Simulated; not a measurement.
BiPd: single-point calculation

BiPd (P6₃/mmc, 4 atoms in the cell), computed with DFT, PBEsol, plane waves, PAW, no spin polarisation.

The structure derives from an entry of the Crystallography Open Database.

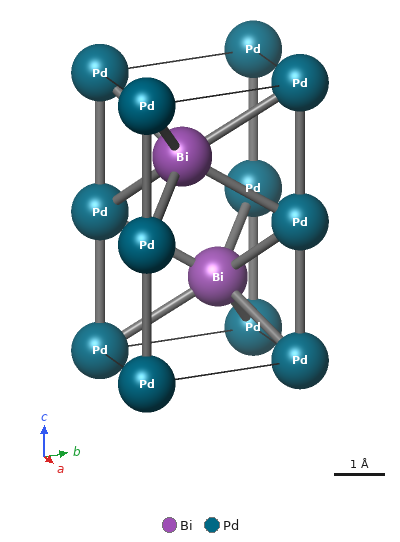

**Figure 1.** The input geometry (ball-and-stick view of the cell of the calculation, seen slightly off an axis). An atom can appear more than once, as a periodic image.

### The input
```yaml
crystal:
  lattice:
    - [4.230000897089, 2.88675279098e-11, 0.0]
    - [-2.115000448569, 3.663288234895, 0.0]
    - [0.0, 0.0, 5.6899997262]
  atoms:
    - { symbol: Bi, position: [0.3333333333333, 0.6666666666667, 0.25] }
    - { symbol: Bi, position: [0.6666666666667, 0.3333333333333, 0.75] }
    - { symbol: Pd, position: [0.0, 0.0, 0.0] }
    - { symbol: Pd, position: [0.0, 0.0, 0.5] }
basis:
  ecutwfc: 420
  ecutrho_ratio: 4
kpoints:
  mp_grid: { grid: [10, 10, 6] }
hamiltonian:
  xc: pbesol
scf:
  occupations: { method: gaussian, width: 0.05 }
  mixing: { algorithm: msr1, beta: 0.2 }
  convergence: { dr2_threshold: 1.0e-09 }
output:
  forces: true
  stress: true
accuracy: medium
```

Launch command:
```bash
dft run input.yaml --threads 4 --pin off --max-ram 9216MiB --backend cpu --events-out ev --progress --plain --runs-dir out
```

### Log
```
Warning: output.stress: scf.convergence.dr2_threshold = 1e-9 eV is looser than the 4e-10 eV advised for a printed stress (1e-10 eV for each atom of the cell: 4). What an SCF threshold leaves in a stress goes as its square root, and in the free energy as the threshold itself, and one threshold admits the most on a small cell: of the crystals measured, under no hybrid functional and no lock of the moments, on runs that ended without the residual-converged pass, on stresses that held no estimate of that error, the worst erred by over 100 MPa in a component at 1e-7 eV an atom and by under 5 at 1e-10. Set scf.convergence.dr2_threshold to 4e-10 eV or tighter. The threshold is an SCF's pass mark: one that does not reach it within its budget of iterations ends unconverged, or closes short of it on a stop that the run arms, and scf.convergence.dr2_threshold's page says what that costs each kind of run
Engine: dft, aarch64-unknown-linux-gnu
Pseudopotentials: kind: paw
Pseudopotential: Bi, paw, valence charge 15, recommended cutoff 420 eV (normal), Bi.paw
Pseudopotential: Pd, paw, valence charge 18, recommended cutoff 420 eV (normal), Pd.paw
Functional definition: PBEsol
  exchange = pbesol_x
  correlation = pbesol_c
Crystal: 4 atoms, lattice volume = 88.171 Å³
Basis set: ecut = 420 eV, 1705 PW (Γ), exchange–correlation on 60×60×80 points (8 copies of the dense FFT grid, shifted against one another)
Bands: 38, of which v1, the nominal top of the filled ones, is band 33 counted from 1 (32 counted from 0)
Symmetry: 24 space group operations
Space group: P63/mmc (ITA 194), of the structure as read, at distance tolerance 4.5e-5 Å
k-points: 56 of 600
Non-local potential: Bi, projectors of the file, l = 0: 2, l = 1: 2, l = 2: 2, l = 3: 2
Non-local potential: Pd, projectors of the file, l = 0: 2, l = 1: 2, l = 2: 2, l = 3: 1
PAW form: soft (Blöchl's): semilocal exchange-correlation on the pseudo side does not see the compensation charge
PAW frozen core: Bi, regenerated for the run's functional, and the local potential with it (the file was generated under x = pbe(κ = 0.804, μ = 0.2195149727645171), c = pbe(β = 0.06672455060314922))
PAW frozen core: Pd, regenerated for the run's functional, and the local potential with it (the file was generated under x = pbe(κ = 0.804, μ = 0.2195149727645171), c = pbe(β = 0.06672455060314922))
PAW one-centre angular grid: Bi, 590 points (default); XC on 64 Gauss nodes
PAW one-centre angular grid: Pd, 590 points (default); XC on 64 Gauss nodes
Initial density: superposition of atomic densities (neutral atoms: chi_scale 0, normalization atom), corrected by the library's trained network
Initial wavefunctions: pseudopotential atomic-orbital guess
Functional: x = pbesol(κ = 0.804, μ = 0.12345679012345678), c = pbesol(β = 0.046)
SCF iter   1: F=—  HF=-38298.600255 eV  |F-HF|=—  |Δ(HF+E_count)|=         —  Δρ=7.21e-3  dr2=5.11e-2  ethr=1.77e-3  ⟨swp⟩=6.3  Hψ=8257  notcnv=0
preconditioner: auto → LDOS  [metal: Δε(μ)=0.014 eV  Ē_g=14.678 eV  σ=0.050 eV  W_gap=0.16  n_scr=22 (ndim 8)  ℏωp=28.0 eV  f_vac=0.015  D(μ)=2.85/eV (n_scr^D=22)  β=0.2 kept]
SCF iter   2: F=—  HF=-38298.595835 eV  |F-HF|=—  |Δ(HF+E_count)|=   4.42e-3  Δρ=5.01e-3  dr2=2.59e-2  ethr=7.74e-5  ⟨swp⟩=1.2  Hψ=2589  notcnv=0
SCF iter   3: F=—  HF=-38298.591290 eV  |F-HF|=—  |Δ(HF+E_count)|=   4.54e-3  Δρ=8.12e-4  dr2=8.70e-4  ethr=3.93e-5  ⟨swp⟩=2.0  Hψ=2878  notcnv=0
SCF iter   4: F=—  HF=-38298.591147 eV  |F-HF|=—  |Δ(HF+E_count)|=   1.43e-4  Δρ=2.92e-4  dr2=6.62e-5  ethr=1.32e-6  ⟨swp⟩=2.0  Hψ=2938  notcnv=0
SCF iter   5: F=—  HF=-38298.591133 eV  |F-HF|=—  |Δ(HF+E_count)|=   1.36e-5  Δρ=6.06e-5  dr2=1.25e-6  ethr=1.00e-7  ⟨swp⟩=2.0  Hψ=2766  notcnv=0
SCF iter   6: F=—  HF=-38298.591156 eV  |F-HF|=—  |Δ(HF+E_count)|=   2.30e-5  Δρ=8.53e-6  dr2=3.72e-8  ethr=1.89e-9  ⟨swp⟩=2.8  Hψ=3690  notcnv=0
SCF iter   7: F=—  HF=-38298.591156 eV  |F-HF|=—  |Δ(HF+E_count)|=   1.40e-8  Δρ=2.05e-6  dr2=2.60e-9  ethr=5.64e-11  ⟨swp⟩=2.1  Hψ=3769  notcnv=0
SCF iter   8: F=-38298.591156 eV  HF=-38298.591156 eV  |F-HF|=3.64e-11  |Δ(HF+E_count)|=  8.66e-10  Δρ=2.64e-7  dr2=6.08e-11  ethr=1.52e-12  ⟨swp⟩=5.0  Hψ=8012  notcnv=0
SCF 1 converged in 8 iterations: F = -38298.591156 eV  dr2 = 6.08e-11
  greatest PAW one-centre occupation: 0.999 electrons in one spin orbital (limit 2), on the Pd atom at site 3 (counted from 0), in its partial waves of l = 0
```

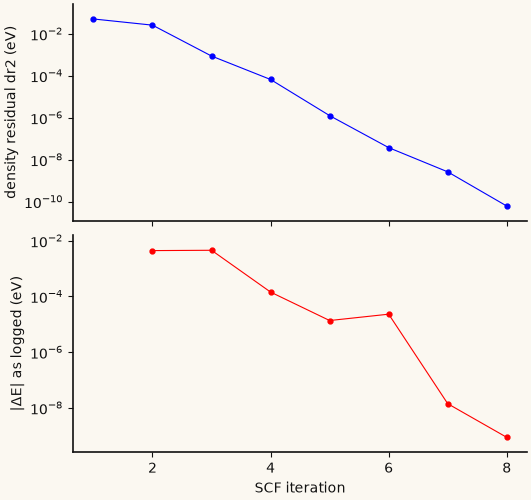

**Figure 2.** Convergence of the self-consistent field: density residual dr2 and size of the energy change against the SCF iteration. The residual falls at every step.

```
SCF converged after 8 iterations
Free energy (F): -38298.591156 eV
Harris-Foulkes:  -38298.591156 eV  (|F-HF|=3.64e-11)
Internal energy: -38298.587586 eV  (E = F + TS)
E sigma→0 (E₀):  -38298.589371 eV
Entropy (-TS):   -0.003570 eV (-0.893 meV/atom)
Fermi energy:    14.893775 eV
--- Per-component energies (eV) ---
  E_band       = -534.461902
  E_kinetic    = 1638.709916
  E_local      = -7431.322294  (includes V_loc(G=0)·N_el)
  E_nonlocal   = 1564.947794
  E_hartree    = 2822.673148
  E_xc         = -636.478791
  E_vxc        = -711.718502  (∫ρ·V_xc dr)
  E_paw        = -28393.292786  (= ΣΔE_a)
  E_vpaw       = -1240.424587  (= ΣTr[D̂ρ^β])
  E_aug_tail   = -0.000492  (compensation charges beyond the density's cutoff)
  E_ewald      = -7864.608634
  E_core_change = 0.784553  (= ΣΔE_core)
  E_smearing   = -0.003570  (= −TS)
  E_closure    = 0.000000  (closes the sum)
  Σ components = -38298.591156   (vs F -38298.591156, Δ=0.00e0)
--- Forces (eV/Å), atoms counted from 1 ---
  atom   1  Bi    -0.00000000    -0.00000000     0.00000000
  atom   2  Bi     0.00000000     0.00000000     0.00000000
  atom   3  Pd    -0.00000000    -0.00000000     0.00000000
  atom   4  Pd    -0.00000000     0.00000000    -0.00000000
  max |Σ_I F_I| component: 1.39e-17 eV/Å
--- Stress (GPa, compression-positive) ---
        0.525558       0.000000       0.000000
        0.000000       0.525558       0.000000
        0.000000       0.000000      -0.616109
  P = ⅓ Tr σ = 0.1450 GPa (1.450 kbar)
```

### Summary

- outcome: converged
- space group (tolerance 0.01 Å): P6₃/mmc (194)
- electrons treated: 66
- free energy: −38298.5912 eV
- Fermi energy: 14.894 eV
- pressure: 0.15 GPa
- largest force (length of the vector): under 0.001 eV/Å
- hardware: 4 threads of Arm Neoverse V1, 24 GiB of memory available, shared host
- wall time: 3.2 s (CPU time 12 s)
- peak memory: 0.47 GiB

### Notes

Settings chosen away from the usual ones: scf.mixing.algorithm = "msr1", scf.mixing.beta = 0.2, scf.convergence.dr2_threshold = 1e-09, accuracy = "medium". The program warns: the SCF threshold is looser than advised for the printed stress. Spin–orbit coupling is left out, which matters for Bi.
